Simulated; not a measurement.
# Travelling and decaying states in Li₂NH

Li₂NH (space group R3m, No. 160); a = 3.603 Å and c = 9.097 Å. The states were computed for this cell by PBE. Shown are waves along the normal of the (101) plane, without any component across it: on the right those that travel, on the left how fast the others decay. Energies count from the highest filled level.

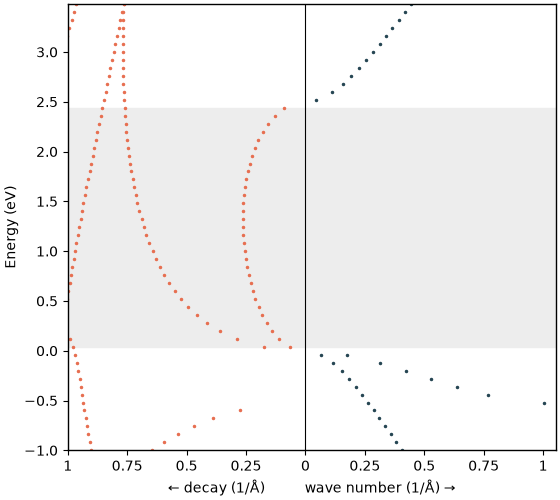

In the shaded range no wave travels along this direction; there every state dies off. The slowest one falls off by a factor e over 3.8 Å where it decays the fastest, 1.3 eV above the lower edge of that range. The chance to tunnel goes with the square of the amplitude: a layer 1.5 nm thick passes of the order of exp(−2 × 0.26 × 15) = 0.0004 of the waves at that energy. PBE makes the gap too small as a rule, and with it the decay. The structure is taken as given: this run doesn't tell whether it is the form that the compound takes at room conditions.

The run (SCF and transmission, PBE, Li2HN, 4 atoms, k-mesh 9×9×9, cutoff 420 eV) took 10 s on 2 threads of Arm Neoverse N1, shared host.
